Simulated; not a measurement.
# YCuP2 (P4/nmm): scan of one input key

The task is a scan of one input key, for YCuP2 (P4/nmm).

Computed with an electronic-structure code through its Python package. Level of theory: DFT LDA, plane waves, PAW.

### Step 1. The structure

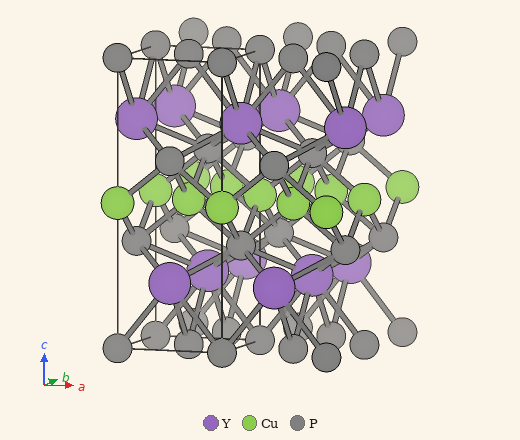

The starting structure, viewed slightly off an axis; yttrium purple, copper green, phosphorus grey. 2×2×1 cells are drawn. Atoms on cell faces are repeated.

No structure file is read: the coordinates are typed or built in the script.

### Step 2. Script

Contents of edit_ycup2.py:

```python
# -*- coding: utf-8 -*-
"""Editing single keys of the input for YCuP2."""

import warnings

import dft as az
import pandas as pd
from pymatgen.core import Lattice, Structure
from pymatgen.io.ase import AseAtomsAdaptor


def main():
    warnings.simplefilter("ignore", az.DeckWarning)

    pmg_structure = Structure(
        Lattice([(3.71435, 0.0, 0.0), (0.0, 3.71435, 0.0), (0.0, 0.0, 9.77992)]),
        ["Y", "Y", "Cu", "Cu", "P", "P", "P", "P"],
        [
            (0.5, 0.0, 0.231129),
            (0.0, 0.5, 0.768871),
            (0.0, 0.0, 0.5),
            (0.5, 0.5, 0.5),
            (0.5, 0.0, 0.652152),
            (0.0, 0.5, 0.347848),
            (0.0, 0.0, 0.0),
            (0.5, 0.5, 0.0),
        ],
    )
    crystal = az.Crystal.from_ase(AseAtomsAdaptor.get_atoms(pmg_structure))

    calculation = (
        crystal.calculation()
        .kpoints(6, 6, 3)
        .occupations("methfessel_paxton", width=0.15)
        .functional("LDA")
        .band_table()
    )
    typed = calculation.input()
    rows = []
    for value in [0.0001, 1e-06, 1e-08]:
        edited = typed.set(az.key.scf.convergence.dr2_threshold, value)
        summary = az.Session.from_dict(edited).plan().execute().report
        rows.append((value, summary["free_energy_ev"], summary["n_iterations"], len(summary["eigenvalues_ev"][0]) if "eigenvalues_ev" in summary else 0))
    print(pd.DataFrame(rows, columns=["threshold eV", "F eV", "iterations", "bands listed"]).round(4).to_string(index=False))


if __name__ == "__main__":
    main()
```

### Step 3. What the engine is handed

The package turns the script's settings into the engine's input (first run):

```yaml
crystal:
  lattice:
    - [3.71435, 0.0, 0.0]
    - [0.0, 3.71435, 0.0]
    - [0.0, 0.0, 9.77992]
  atoms:
    - { symbol: "Y", position: [0.5, 0.0, 0.23112900000000003] }
    - { symbol: "Y", position: [0.0, 0.5, 0.768871] }
    - { symbol: Cu, position: [0.0, 0.0, 0.5] }
    - { symbol: Cu, position: [0.5, 0.5, 0.5] }
    - { symbol: P, position: [0.5, 0.0, 0.652152] }
    - { symbol: P, position: [0.0, 0.5, 0.347848] }
    - { symbol: P, position: [0.0, 0.0, 0.0] }
    - { symbol: P, position: [0.5, 0.5, 0.0] }
kpoints:
  mp_grid:
    grid: [6, 6, 3]
hamiltonian:
  xc: lda
scf:
  occupations:
    method: methfessel_paxton
    width: 0.15
  convergence:
    dr2_threshold: 0.0001
output:
  eigenvalues: true
```

### Step 4. Running it

The run is started by

```console
$ python edit_ycup2.py
```

Output:

```text
 threshold eV        F eV  iterations  bands listed
       0.0001 -23514.1687           6            48
       0.0000 -23514.1687           7            48
       0.0000 -23514.1687           9            48
```

Run time: 29 s. Hardware: 1 thread of Arm Neoverse V1, shared host; peak memory 0.59 GiB.

### Step 5. What changed from run to run

The engine's inputs for the other runs:

Run 2, against run 1:

```diff
@@ -25 +25 @@
-    dr2_threshold: 0.0001
+    dr2_threshold: 1.0e-06
```

Run 3, against run 1:

```diff
@@ -25 +25 @@
-    dr2_threshold: 0.0001
+    dr2_threshold: 1.0e-08
```

### Step 6. What each run gave

One row for each of the 3 runs:

```tsv
run	scf.convergence.dr2_threshold	energy from run 3 (meV/atom)	SCF cycles	CPU time (s)
1	0.0001	0.00	6	8.9
2	1e-06	0.00	7	8.5
3	1e-08	0.00	9	8.7
```

Energies are free energies F = E - TS of the smeared occupations. 

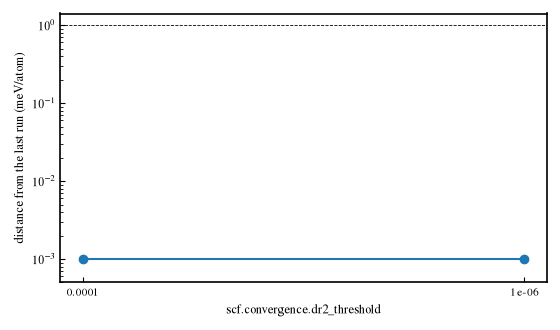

How far each run lies from the last one; the dashed line marks 1 meV/atom.

### Step 7. Results

```
                              quantity           value
                         runs compared               3
       last run but one, from the last  +0.00 meV/atom
within 5 meV/atom of the last run from          0.0001
```

In words: From scf.convergence.dr2_threshold 0.0001 on, the energy stays within 1 meV/atom of the last run. Reading the output:
- The mesh is modest for a metal, so energies can be off by several to tens of meV an atom and pressures by half a GPa or more; differences at equal mesh fare better.
- The structure comes from a database of computed cells and needn't be a stable or known phase.
